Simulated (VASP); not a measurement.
# Which native defect does WC (Qusongite) form most easily?, part 3 of 6

Which native defect is cheapest in WC (Qusongite), and how does that change with the growth condition? The start is a cell from a database of measured crystal structures.

VASP 6.6.1, plane waves and PAW; the level of theory is named at each step.

So far. Step 2 (Relaxing the host crystal): The run ended after 3 ionic steps, 0.002 eV below its first step, once forces and stress met EDIFFG = -0.02. Step 3 (The supercell without the defect): The host is treated as a metal, as its relaxation found a gap under 0.3 eV or none, and only the neutral defect is run.

### 4. Reference C

This step: PBEsol; plane waves and PAW (C) (VASP 6.6.1).

System of this step: C. The structure is cubic, space group Fd-3m (No. 227). Conventional cell: a = 3.570 Å, b = 3.570 Å, c = 3.570 Å, α = 90.00°, β = 90.00°, γ = 90.00°. Nearest to C lie 4 C at 1.55 Å.

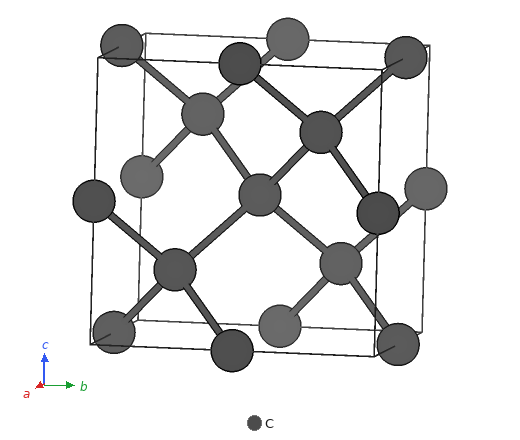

The cell of this step (carbon dark grey). Some periodic images of atoms are drawn too.

The reference for C is its crystal, relaxed at the cutoff of the large cell.

File INCAR:

```
SYSTEM = C
PREC = Normal
ENCUT = 400
EDIFF = 1E-05
NELM = 120
ISMEAR = 0
SIGMA = 0.1
LREAL = Auto
ALGO = Fast
GGA = PS
NBANDS = 10
LORBIT = 11
LWAVE = .FALSE.
LCHARG = .FALSE.
KPAR = 8
LASPH = .TRUE.
IBRION = 2
NSW = 25
ISIF = 3
EDIFFG = -0.02
POTIM = 0.4
```

File POSCAR:

```
C
1.0
    0.0000000000      1.7850000000      1.7850000000
    1.7850000000      0.0000000000      1.7850000000
    1.7850000000      1.7850000000      0.0000000000
C
2
Direct
    0.0000000000      0.0000000000      0.0000000000
    0.2500000000      0.2500000000      0.2500000000
```

File KPOINTS:

```
Automatic mesh
0
Gamma
13 13 13
0 0 0
```

PAW data sets: C (PBE family, release 64).

Launch:

```console
$ mpirun -np 8 vasp_std
```

The program printed:

```text
[banner, memory and clock lines left out]
running    8 mpi-ranks, on    1 nodes
 distrk:  each k-point on    1 cores,    8 groups
 distr:  one band on    1 cores,    1 groups

 POSCAR found type information on POSCAR C
 POSCAR found :  1 types and       2 ions
 [... a notice as in an earlier step ...]

|                                                                             |
|               ----> ADVICE to this user running VASP <----                  |
|                                                                             |
|     You have a (more or less) 'small supercell' and for smaller cells       |
|     it is recommended to use the reciprocal-space projection scheme!        |
|     The real-space optimization is not efficient for small cells and it     |
|     is also less accurate ...                                               |
|     Therefore, set LREAL=.FALSE. in the INCAR file.                         |
|                                                                             |

 [... a notice as in an earlier step ...]

 LDA part: xc-table for (Slater+PW92), standard interpolation
 POSCAR, INCAR and KPOINTS ok, starting setup
 FFT: planning ... GRIDC
 FFT: planning ... GRID_SOFT
 FFT: planning ... GRID
 WAVECAR not read
 entering main loop
       N       E                     dE             d eps       ncg     rms          rms(c)
DAV:   1    -0.443189789707E+01   -0.44319E+01   -0.41853E+03  1754   0.636E+02
DAV:   2    -0.196317558377E+02   -0.15200E+02   -0.14511E+02  2296   0.107E+02
DAV:   3    -0.199059194077E+02   -0.27416E+00   -0.27373E+00  1984   0.113E+01
DAV:   4    -0.199063794862E+02   -0.46008E-03   -0.46006E-03  1818   0.543E-01
DAV:   5    -0.199063799242E+02   -0.43798E-06   -0.43800E-06  1912   0.162E-02    0.562E+00
RMM:   6    -0.194256565575E+02    0.48072E+00   -0.17913E-01  1680   0.309E+00    0.332E+00
RMM:   7    -0.192567879253E+02    0.16887E+00   -0.25611E-01  1680   0.388E+00    0.685E-01
RMM:   8    -0.192575596370E+02   -0.77171E-03   -0.77494E-03  1680   0.902E-01    0.602E-02
RMM:   9    -0.192576196239E+02   -0.59987E-04   -0.60963E-04  1674   0.234E-01    0.245E-02
RMM:  10    -0.192576291606E+02   -0.95367E-05   -0.63049E-05  1651   0.654E-02
   1 F= -.19257629E+02 E0= -.19257629E+02  d E =-.192576E+02
 curvature:   0.00 expect dE= 0.000E+00 dE for cont linesearch  0.000E+00
 trial: gam= 0.00000 g(F)=  0.387E-44 g(S)=  0.258E-01 ort = 0.000E+00 (trialstep = 0.100E+01)
 search vector abs. value=  0.258E-01
 bond charge predicted
       N       E                     dE             d eps       ncg     rms          rms(c)
DAV:   1    -0.192651555931E+02   -0.75360E-02   -0.40444E-01  1862   0.552E+00    0.588E-01
RMM:   2    -0.192603214299E+02    0.48342E-02   -0.40645E-03  1680   0.564E-01    0.324E-01
RMM:   3    -0.192583616648E+02    0.19598E-02   -0.24195E-03  1680   0.386E-01    0.334E-02
RMM:   4    -0.192583660542E+02   -0.43894E-05   -0.97465E-05  1669   0.105E-01
   2 F= -.19258366E+02 E0= -.19258366E+02  d E =-.736894E-03
 trial-energy change:   -0.000737  1 .order   -0.000151   -0.025811    0.025509
 step:   0.5200(harm=  0.5029)  dis= 0.00000  next Energy=   -19.264423 (dE=-0.679E-02)
 bond charge predicted
       N       E                     dE             d eps       ncg     rms          rms(c)
DAV:   1    -0.192659892313E+02   -0.76276E-02   -0.91460E-02  1790   0.260E+00    0.280E-01
RMM:   2    -0.192649071294E+02    0.10821E-02   -0.89370E-04  1680   0.262E-01    0.155E-01
RMM:   3    -0.192644698939E+02    0.43724E-03   -0.54436E-04  1680   0.182E-01    0.137E-02
RMM:   4    -0.192644702260E+02   -0.33216E-06   -0.22079E-05  1508   0.499E-02
   3 F= -.19264470E+02 E0= -.19264470E+02  d E =-.684107E-02
 curvature:  -0.25 expect dE=-0.827E-07 dE for cont linesearch -0.827E-07
 trial: gam=-0.00356 g(F)=  0.404E-44 g(S)=  0.329E-06 ort = 0.922E-04 (trialstep = 0.904E+00)
 search vector abs. value=  0.104E-09
 reached required accuracy - stopping structural energy minimisation
```

Run time: 2.6 s. Hardware: 8 MPI ranks of Intel Xeon Platinum 8259CL at 2.50GHz (Skylake/Cascade Lake), shared host; peak memory 0.77 GiB.

Parts of OUTCAR (step 4):

```text
  LATTYP: Found a face centered cubic cell.
 ALAT       =     3.5700000000

 Subroutine GETGRP returns: Found 48 space group operations
 (whereof 24 operations were pure point group operations)

The static configuration has the point symmetry T_d .
 The point group associated with its full space group is O_h .

 Found     84 irreducible k-points:

   k-points           NKPTS =     84   k-points in BZ     NKDIM =     84   number of bands    NBANDS=     10

   dimension x,y,z NGX =    12 NGY =   12 NGZ =   12
   dimension x,y,z NGXF=    24 NGYF=   24 NGZF=   24

   ENCUT  =  400.0 eV  29.40 Ry    5.42 a.u.   4.12  4.12  4.12*2*pi/ulx,y,z

   NELECT =       8.0000    total number of electrons

 E-fermi :  10.4670

 k-point     1 :       0.0000    0.0000    0.0000
  band No.  band energies     occupation
      1     -11.7974      2.00000
      2       9.9826      2.00000
      3       9.9837      2.00000
      4       9.9837      2.00000
      5      15.5671      0.00000
      6      15.5689      0.00000
      7      15.5689      0.00000
      8      23.7255      0.00000
      9      29.1484      0.00000
    ...

 k-point     2 :       0.0769    0.0000    0.0000
  band No.  band energies     occupation
      1     -11.6311      2.00000
      2       8.8889      2.00000
      3       9.6931      2.00000
      4       9.6941      2.00000
      5      15.9442      0.00000
      6      15.9458      0.00000
      7      16.2124      0.00000
      8      23.8522      0.00000
      9      29.4344      0.00000
    ...

  Total       -0.0023845     -0.0023845     -0.0023845     -0.0000000      0.0000000      0.0000000
  in kB       -0.3427099     -0.3427099     -0.3427099     -0.0000000      0.0000000      0.0000000
  external PRESSURE =      -0.3427099 kB  Pullay stress =       0.0000000 kB

  energy-cutoff  :      400.00
  volume of cell :       11.15
      direct lattice vectors                 reciprocal lattice vectors
     0.000000000  1.773039195  1.773039195    -0.282001662  0.282001662  0.282001662
     1.773039195  0.000000000  1.773039195     0.282001662 -0.282001662  0.282001662
     1.773039195  1.773039195 -0.000000000     0.282001662  0.282001662 -0.282001662

 POSITION                                       TOTAL-FORCE (eV/Angst)
 -----------------------------------------------------------------------------------
      0.00000      0.00000      0.00000        -0.000000     -0.000000     -0.000000
      0.88652      0.88652      0.88652         0.000000      0.000000      0.000000
 -----------------------------------------------------------------------------------
    total drift:                               -0.000000     -0.000000      0.000000

  FREE ENERGIE OF THE ION-ELECTRON SYSTEM (eV)
  ---------------------------------------------------
  free  energy   TOTEN  =       -19.2644702260 eV

  energy  without entropy=      -19.2644702260  energy(sigma->0) =      -19.26447023

 total charge
# of ion       s       p       d       tot
------------------------------------------
    1        0.830   1.765   0.000   2.595
    2        0.830   1.765   0.000   2.595
--------------------------------------------------
tot          1.660   3.530   0.000   5.189

[... 1 part as in an earlier step ...]

[... 7 further parts left out ...]
```

CONTCAR:

```
C
   1.00000000000000
     0.0000000000000000    1.7730391951253262    1.7730391951253262
     1.7730391951253262    0.0000000000000000    1.7730391951253262
     1.7730391951253262    1.7730391951253262   -0.0000000000000000
  C
     2
Direct
     0.0000000000000000    0.0000000000000000    0.0000000000000000
     0.2500000000000000    0.2500000000000000    0.2500000000000000
```

The gap is read on the k-mesh alone, so it is an upper bound where the band edges lie off the mesh. The run keeps the 48 symmetry operations of its start, so it cannot find a distortion of lower symmetry.

Relaxation path:

```csv
step,energy less that of the first step (eV),largest force (eV/Å),pressure (GPa),volume (Å³)
1,0.0000,0.0000,-9.41,11.37
2,-0.0007,0.0000,9.66,10.94
3,-0.0068,0.0000,-0.03,11.15
```

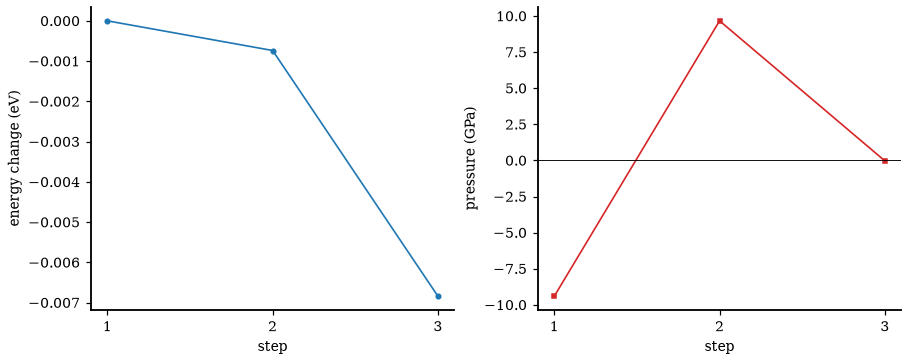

Energy and pressure along the relaxation.

```csv
"conventional cell, symmetrised",before,after,change
a (Å),3.570,3.546,-0.7 %
b (Å),3.570,3.546,-0.7 %
c (Å),3.570,3.546,-0.7 %
volume (Å³/atom),5.69,5.57,-2.0 %
```

Final coordinates:

```cif
data_structure
_symmetry_space_group_name_H-M 'P 1'
_symmetry_Int_Tables_number 1
_cell_length_a 2.5075
_cell_length_b 2.5075
_cell_length_c 2.5075
_cell_angle_alpha 60.000
_cell_angle_beta 60.000
_cell_angle_gamma 60.000
_cell_volume 11.15
loop_
_atom_site_label
_atom_site_type_symbol
_atom_site_fract_x
_atom_site_fract_y
_atom_site_fract_z
_atom_site_occupancy
C1 C 0.00000 0.00000 0.00000 1
C2 C 0.25000 0.25000 0.25000 1
```

Numbers from this step:

* electronic cycles: 18
* electrons: 8
* free energy (TOTEN): -19.26 eV
* Fermi energy: 10.47 eV
* metallic: no
* gap on the k-mesh: 4.030 eV
* least direct gap on the k-mesh: 5.583 eV

The run ended after 3 ionic steps, 0.007 eV below its first step, once forces and stress met EDIFFG = -0.02.

Energy at zero smearing: -19.26447 eV.

### 5. Reference W

This step: PBEsol; plane waves and PAW (W) (VASP 6.6.1).

System of this step: W. Symmetry: Im-3m, No. 229, cubic system. The conventional cell has a = 3.160 Å, b = 3.160 Å, c = 3.160 Å, α = 90.00°, β = 90.00°, γ = 90.00°. Nearest to W lie 8 W at 2.74 Å.

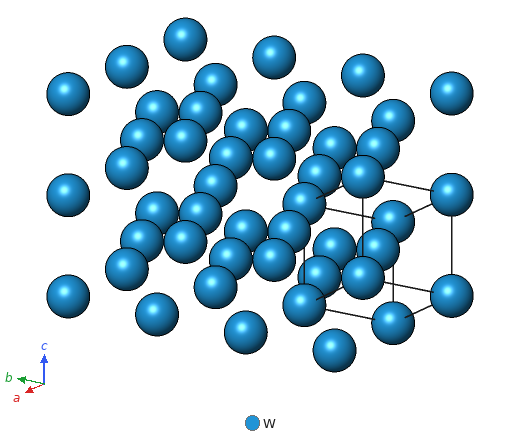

The cell of this step (tungsten blue). 2×3×2 conventional cells are drawn. Some periodic images of atoms are drawn too.

The reference for W is its crystal, relaxed at the cutoff of the large cell.

File INCAR:

```
SYSTEM = W
PREC = Normal
ENCUT = 400
EDIFF = 1E-05
NELM = 120
ISMEAR = 1
SIGMA = 0.1
LREAL = Auto
ALGO = Fast
GGA = PS
NBANDS = 9
LASPH = .TRUE.
LORBIT = 11
LWAVE = .FALSE.
LCHARG = .FALSE.
KPAR = 8
IBRION = 2
NSW = 25
ISIF = 3
EDIFFG = -0.02
POTIM = 0.4
```

File POSCAR:

```
W
1.0
   -1.5800000000      1.5800000000      1.5800000000
    1.5800000000     -1.5800000000      1.5800000000
    1.5800000000      1.5800000000     -1.5800000000
W
1
Direct
    0.0000000000      0.0000000000      0.0000000000
```

File KPOINTS:

```
Automatic mesh
0
Gamma
12 12 12
0 0 0
```

PAW data sets: W (PBE family, release 64).

Launch:

```console
$ mpirun -np 8 vasp_std
```

The program printed:

```text
[banner, memory and clock lines left out]
running    8 mpi-ranks, on    1 nodes
 distrk:  each k-point on    1 cores,    8 groups
 distr:  one band on    1 cores,    1 groups

 POSCAR found type information on POSCAR W
 POSCAR found :  1 types and       1 ions
 [... a notice as in an earlier step ...]

 [... a notice as in an earlier step ...]

 [... a notice as in an earlier step ...]

 LDA part: xc-table for (Slater+PW92), standard interpolation
 POSCAR, INCAR and KPOINTS ok, starting setup
 FFT: planning ... GRIDC
 FFT: planning ... GRID_SOFT
 FFT: planning ... GRID
 WAVECAR not read
 entering main loop
       N       E                     dE             d eps       ncg     rms          rms(c)
DAV:   1     0.254838864431E+01    0.25484E+01   -0.25361E+03  1312   0.451E+02
DAV:   2    -0.143193607331E+02   -0.16868E+02   -0.16082E+02  1568   0.116E+02
DAV:   3    -0.146117656056E+02   -0.29240E+00   -0.29210E+00  1482   0.123E+01
DAV:   4    -0.146124125200E+02   -0.64691E-03   -0.64688E-03  1561   0.662E-01
DAV:   5    -0.146124141519E+02   -0.16319E-05   -0.16310E-05  1485   0.275E-02    0.215E+01
RMM:   6    -0.140879447371E+02    0.52447E+00   -0.20924E-01  1296   0.311E+00    0.100E+01
RMM:   7    -0.138817340284E+02    0.20621E+00   -0.30285E-01  1299   0.350E+00    0.338E-01
RMM:   8    -0.138814801309E+02    0.25390E-03   -0.17013E-02  1296   0.140E+00    0.753E-01
RMM:   9    -0.138816709938E+02   -0.19086E-03   -0.28653E-03  1296   0.377E-01    0.640E-01
RMM:  10    -0.138812185276E+02    0.45247E-03   -0.17162E-03  1296   0.335E-01    0.156E-01
RMM:  11    -0.138811840124E+02    0.34515E-04   -0.12167E-04  1296   0.122E-01    0.123E-01
RMM:  12    -0.138811879424E+02   -0.39301E-05   -0.17463E-05  1080   0.254E-02
   1 F= -.13881188E+02 E0= -.13880870E+02  d E =-.138812E+02
 curvature:   0.00 expect dE= 0.000E+00 dE for cont linesearch  0.000E+00
 trial: gam= 0.00000 g(F)=  0.916E-67 g(S)=  0.231E-01 ort = 0.000E+00 (trialstep = 0.100E+01)
 search vector abs. value=  0.231E-01
 bond charge predicted
       N       E                     dE             d eps       ncg     rms          rms(c)
DAV:   1    -0.138773953791E+02    0.37886E-02   -0.92517E-01  1300   0.704E+00    0.309E+00
RMM:   2    -0.138651230161E+02    0.12272E-01   -0.56302E-03  1296   0.596E-01    0.129E+00
RMM:   3    -0.138621416097E+02    0.29814E-02   -0.37933E-03  1296   0.392E-01    0.908E-02
RMM:   4    -0.138622133654E+02   -0.71756E-04   -0.21157E-04  1289   0.151E-01    0.153E-01
RMM:   5    -0.138621932141E+02    0.20151E-04   -0.21910E-05  1118   0.335E-02    0.264E-01
RMM:   6    -0.138623032665E+02   -0.11005E-03   -0.79980E-05  1191   0.506E-02    0.343E-01
RMM:   7    -0.138623005663E+02    0.27002E-05   -0.60269E-06   889   0.187E-02
   2 F= -.13862301E+02 E0= -.13862188E+02  d E =0.188874E-01
 trial-energy change:    0.018887  1 .order    0.019565   -0.023114    0.062245
 step:   0.2804(harm=  0.2708)  dis= 0.00000  next Energy=   -13.884444 (dE=-0.326E-02)
 bond charge predicted
       N       E                     dE             d eps       ncg     rms          rms(c)
DAV:   1    -0.138926407673E+02   -0.30338E-01   -0.46464E-01  1300   0.487E+00    0.233E+00
RMM:   2    -0.138860846094E+02    0.65562E-02   -0.30436E-03  1296   0.470E-01    0.981E-01
RMM:   3    -0.138845403781E+02    0.15442E-02   -0.20503E-03  1296   0.286E-01    0.973E-02
RMM:   4    -0.138845613247E+02   -0.20947E-04   -0.10256E-04  1270   0.110E-01    0.151E-01
RMM:   5    -0.138845933594E+02   -0.32035E-04   -0.32741E-05  1172   0.309E-02    0.336E-01
RMM:   6    -0.138846141175E+02   -0.20758E-04   -0.17350E-05  1033   0.215E-02    0.911E-01
RMM:   7    -0.138846103532E+02    0.37643E-05   -0.50159E-06   755   0.160E-02
   3 F= -.13884610E+02 E0= -.13884292E+02  d E =-.342241E-02
 curvature:  -0.14 expect dE=-0.102E-05 dE for cont linesearch -0.102E-05
 trial: gam= 0.00000 g(F)=  0.000E+00 g(S)=  0.757E-05 ort =-0.418E-03 (trialstep = 0.856E+00)
 search vector abs. value=  0.757E-05
 reached required accuracy - stopping structural energy minimisation
```

The job ended after 5.6 s (8 MPI ranks; peak memory 0.82 GiB).

Parts of OUTCAR (step 5):

```text
   k-points           NKPTS =     72   k-points in BZ     NKDIM =     72   number of bands    NBANDS=      9

   ENCUT  =  400.0 eV  29.40 Ry    5.42 a.u.   4.46  4.46  4.46*2*pi/ulx,y,z

   NELECT =       6.0000    total number of electrons

 E-fermi :   7.7880

 k-point     1 :       0.0000    0.0000    0.0000
  band No.  band energies     occupation
      1      -1.8787      2.00000
      2       6.5872      2.00000
      3       6.5872      2.00000
      4       6.5872      2.00000
      5      10.1249      0.00000
      6      10.1249      0.00000
      7      23.2024      0.00000
      8      23.2024      0.00000
      9      23.2024      0.00000

  Total        0.0080856      0.0080856      0.0080856      0.0000000      0.0000000      0.0000000
  in kB        0.8331213      0.8331213      0.8331213      0.0000000      0.0000000      0.0000000
  external PRESSURE =       0.8331213 kB  Pullay stress =       0.0000000 kB

 POSITION                                       TOTAL-FORCE (eV/Angst)
 -----------------------------------------------------------------------------------
      0.00000      0.00000      0.00000         0.000000      0.000000      0.000000
 -----------------------------------------------------------------------------------
    total drift:                               -0.000000     -0.000000     -0.000000

  FREE ENERGIE OF THE ION-ELECTRON SYSTEM (eV)
  ---------------------------------------------------
  free  energy   TOTEN  =       -13.8846103532 eV

  energy  without entropy=      -13.8836560716  energy(sigma->0) =      -13.88429226

[... 1 part as in an earlier step ...]

[... 15 further parts left out ...]
```

CONTCAR:

```
W
   1.00000000000000
    -1.5723601944960417    1.5723601944960417    1.5723601944960417
     1.5723601944960417   -1.5723601944960417    1.5723601944960417
     1.5723601944960417    1.5723601944960417   -1.5723601944960417
  W
     1
Direct
     0.0000000000000000    0.0000000000000000    0.0000000000000000
```

Step by step:

```csv
step,energy less that of the first step (eV),largest force (eV/Å),pressure (GPa),volume (Å³)
1,0.0000,0.0000,-4.54,15.78
2,0.0189,0.0000,12.87,14.98
3,-0.0034,0.0000,0.08,15.55
```

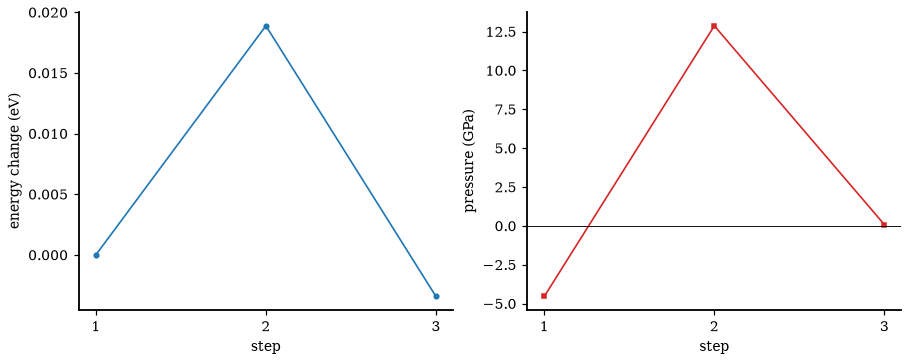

Energy and pressure along the relaxation.

```csv
"conventional cell, symmetrised",before,after,change
a (Å),3.160,3.145,-0.5 %
b (Å),3.160,3.145,-0.5 %
c (Å),3.160,3.145,-0.5 %
volume (Å³/atom),15.78,15.55,-1.4 %
```

The relaxed structure:

```
W
1.0
    -1.57236    1.57236    1.57236
     1.57236   -1.57236    1.57236
     1.57236    1.57236   -1.57236
W
1
Cartesian
  0.0000 0.0000 0.0000
```

Numbers from this step:

```
electronic cycles       : 26
electrons               : 6
free energy (TOTEN)     : -13.88 eV
energy at zero smearing : -13.88 eV
Fermi energy            : 7.788 eV
metallic                : yes
```

The run ended after 3 ionic steps, 0.003 eV below its first step, once forces and stress met EDIFFG = -0.02.

Energy at zero smearing: -13.88429 eV.

(Continued in part 4 of 6.)

[Lines on the potential files, build, host, timing and source positions are cut from VASP's logs without a mark.]

[Logs are printed without paths, hosts, clocks, repeated set-up lines and the standing remarks that a program may print on its own settings, such as how far it seeks lower states.]

[Hosts, paths, dates, database ids (printed as entryN), source tags and the programs' standing remarks are cut or masked in the printed files.]

[Runs that stopped without an error message from VASP are left out.]

[In band tables of VASP the shares of atoms and orbitals are scaled to a sum of 1 inside the atoms' spheres.]
